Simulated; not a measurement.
**Single-point calculation, with input and output: ZnO**

- system: ZnO (P6₃mc, 4 atoms in the cell)
- method: DFT, LDA, plane waves, PAW, no spin polarisation

The structure derives from an entry of the Crystallography Open Database. Figures and captions count atoms from 1; the log counts them from 0 in places.

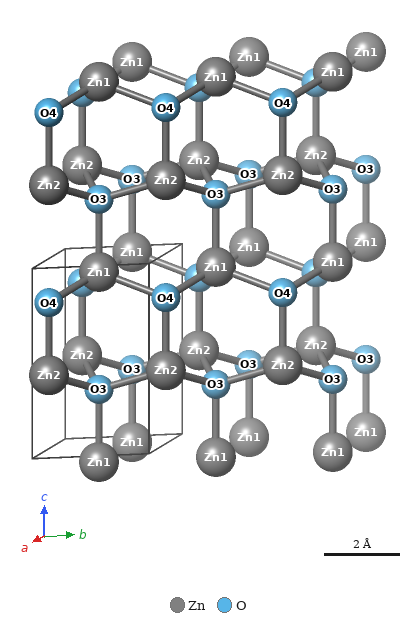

**Figure 1.** The structure (ball-and-stick view of the cell of the calculation, repeated 2 × 3 × 2, seen slightly off an axis; atoms are numbered from 1 in the order of the input).

**Input file**
```yaml
crystal:
  lattice:
    - [3.249398864666, -2.886753019484e-11, 0.0]
    - [-1.624699432308, 2.814061963844, 0.0]
    - [0.0, 0.0, 5.2038002255]
  atoms:
    - { symbol: Zn, position: [0.3333333333333, 0.6666666666667, 0.0] }
    - { symbol: Zn, position: [0.6666666666667, 0.3333333333333, 0.5] }
    - { symbol: O, position: [0.3333333333333, 0.6666666666667, 0.3821] }
    - { symbol: O, position: [0.6666666666667, 0.3333333333333, 0.8821] }
basis:
  ecutwfc: "400 eV"
  ecutrho_ratio: 4
kpoints:
  mp_grid: { grid: [12, 12, 8] }
hamiltonian:
  xc: lda
scf:
  occupations: { method: gaussian, width: 0.05 }
output:
  forces: true
  stress: true
```

Hardware: 4 threads of Intel Xeon (Sapphire Rapids), 32 GiB of memory available, shared host.

Command:
```bash
dft run input.yaml --threads 4 --pin off --max-ram 9216MiB --backend cpu --events-out ev --progress --plain --runs-dir out
```

**What the program printed**
```
Warning: basis.ecutwfc = 400 eV is below the records' recommended 420 eV, and the density's cutoff is lower with it unless basis.ecutrho_ratio is high enough to keep the records' density cutoff: compare with a run at a higher cutoff
Warning: basis.ecutrho_ratio = 4 (ecutrho = 1600 eV) is below the records' recommended 1680 eV
Engine: dft, x86_64-unknown-linux-gnu
Pseudopotentials: kind: paw
Pseudopotential: Zn, paw, valence charge 12, recommended cutoff 420 eV (normal), Zn.paw
Pseudopotential: O, paw, valence charge 6, recommended cutoff 420 eV (normal), O.paw
Functional definition: SPW92
  exchange = slater_x
  correlation = pw_c
Crystal: 4 atoms, lattice volume = 47.584 Å³
Basis set: ecut = 400 eV, 857 PW (Γ)
Bands: 22, of which v1, the nominal top of the filled ones, is band 18 counted from 1 (17 counted from 0)
Symmetry: 12 space group operations
Space group: P63mc (ITA 186), of the structure as read, at distance tolerance 3.6e-5 Å
k-points: 95 of 1152 (time reversal used)
Non-local potential: Zn, projectors of the file, l = 0: 2, l = 1: 2, l = 2: 3, l = 3: 1
Non-local potential: O, projectors of the file, l = 0: 2, l = 1: 2, l = 2: 1
PAW form: soft (Blöchl's): semilocal exchange-correlation on the pseudo side does not see the compensation charge
PAW frozen core: Zn, regenerated for the run's functional, and the local potential with it (the file was generated under x = pbe(κ = 0.804, μ = 0.2195149727645171), c = pbe(β = 0.06672455060314922))
PAW frozen core: O, regenerated for the run's functional, and the local potential with it (the file was generated under x = pbe(κ = 0.804, μ = 0.2195149727645171), c = pbe(β = 0.06672455060314922))
PAW one-centre angular grid: Zn, 590 points (default); XC on 64 Gauss nodes
PAW one-centre angular grid: O, 110 points (default); XC on 64 Gauss nodes
Initial density: superposition of atomic densities (neutral atoms: chi_scale 0, normalization atom), corrected by the library's trained network
Initial wavefunctions: pseudopotential atomic-orbital guess
Functional: x = slater, c = lda
SCF iter   1: F=—  HF=-7603.897623 eV  |F-HF|=—  |Δ(HF+E_count)|=         —  Δρ=1.90e-2  dr2=1.46e-1  ethr=1.77e-3  ⟨swp⟩=6.0  Hψ=9183  notcnv=0
preconditioner: auto → Resta (q_TF=auto, 2.604 Å⁻¹)  ε∞=7.7  [insulator: Δε(μ)=0.552 eV  Ē_g=12.501 eV  σ=0.050 eV  W_gap=1.00  n_scr=22 (ndim 8)  ℏωp=32.3 eV  f_vac=0.038  D(μ)=0.00/eV (n_scr^D=0)  ε∞_Penn≈7.7]
SCF iter   2: F=—  HF=-7603.860329 eV  |F-HF|=—  |Δ(HF+E_count)|=   3.73e-2  Δρ=3.76e-3  dr2=2.56e-3  ethr=4.05e-4  ⟨swp⟩=3.0  Hψ=4923  notcnv=0
SCF iter   3: F=—  HF=-7603.859694 eV  |F-HF|=—  |Δ(HF+E_count)|=   6.34e-4  Δρ=2.03e-3  dr2=1.14e-3  ethr=7.11e-6  ⟨swp⟩=1.1  Hψ=2236  notcnv=0
SCF iter   4: F=—  HF=-7603.859353 eV  |F-HF|=—  |Δ(HF+E_count)|=   3.42e-4  Δρ=4.41e-4  dr2=5.15e-5  ethr=3.16e-6  ⟨swp⟩=2.0  Hψ=3800  notcnv=0
SCF iter   5: F=—  HF=-7603.859338 eV  |F-HF|=—  |Δ(HF+E_count)|=   1.52e-5  Δρ=1.49e-4  dr2=1.06e-5  ethr=1.43e-7  ⟨swp⟩=2.0  Hψ=3610  notcnv=0
SCF iter   6: F=—  HF=-7603.859340 eV  |F-HF|=—  |Δ(HF+E_count)|=   2.34e-6  Δρ=3.87e-5  dr2=8.13e-7  ethr=2.94e-8  ⟨swp⟩=3.0  Hψ=3871  notcnv=0
SCF iter   7: F=-7603.859340 eV  HF=-7603.859340 eV  |F-HF|=7.96e-10  |Δ(HF+E_count)|=   1.88e-7  Δρ=1.10e-5  dr2=6.75e-8  ethr=2.78e-10  ⟨swp⟩=4.0  Hψ=7448  notcnv=0
SCF 1 converged in 7 iterations: F = -7603.859340 eV  dr2 = 6.75e-8
  greatest PAW one-centre occupation: 0.987 electrons in one spin orbital (limit 2), on the Zn atom at site 0 (counted from 0), in its partial waves of l = 2
SCF converged after 7 iterations
Free energy (F): -7603.859340 eV
Harris-Foulkes:  -7603.859340 eV  (|F-HF|=7.96e-10)
Internal energy: -7603.859340 eV  (E = F + TS)
E sigma→0 (E₀):  -7603.859340 eV
Fermi energy:    7.144667 eV
--- Per-component energies (eV) ---
  E_band       = 48.837061
  E_kinetic    = 609.727537
  E_local      = -4007.417563  (includes V_loc(G=0)·N_el)
  E_nonlocal   = 1343.383074
  E_hartree    = 1638.252782
  E_xc         = -413.551534
  E_vxc        = -290.477316  (∫ρ·V_xc dr)
  E_paw        = -3814.637873  (= ΣΔE_a)
  E_vpaw       = -882.902736  (= ΣTr[D̂ρ^β])
  E_aug_tail   = 0.004914  (compensation charges beyond the density's cutoff)
  E_ewald      = -2962.928802
  E_core_change = 3.308126  (= ΣΔE_core)
  E_smearing   = -0.000000  (= −TS)
  E_closure    = -0.000000  (closes the sum)
  Σ components = -7603.859340   (vs F -7603.859340, Δ=0.00e0)
--- Forces (eV/Å), atoms counted from 1 ---
  atom   1  Zn     0.00000000    -0.00000000     0.03917404
  atom   2  Zn    -0.00000000     0.00000000     0.03917404
  atom   3  O     -0.00000000     0.00000000    -0.03920347
  atom   4  O      0.00000000    -0.00000000    -0.03920347
  max |Σ_I F_I| component: 5.89e-5 eV/Å
--- Stress (GPa, compression-positive) ---
       -7.293237      -0.000000      -0.000000
       -0.000000      -7.293237      -0.000000
       -0.000000      -0.000000      -6.639679
  P = ⅓ Tr σ = -7.0754 GPa (-70.754 kbar)
```

**Results in brief**

- outcome: converged
- space group (tolerance 0.01 Å): P6₃mc (186)
- electrons treated: 36
- free energy: −7603.8593 eV
- Fermi energy: 7.145 eV
- pressure: −7.08 GPa
- largest force (length of the vector): 0.039 eV/Å
- wall time: 1.5 s (CPU time 5.3 s)
- peak memory: 0.46 GiB

Settings chosen away from the usual ones: basis.ecutwfc = "400 eV", hamiltonian.xc = "lda". Warnings of the run: the cutoff is below the recommended one.
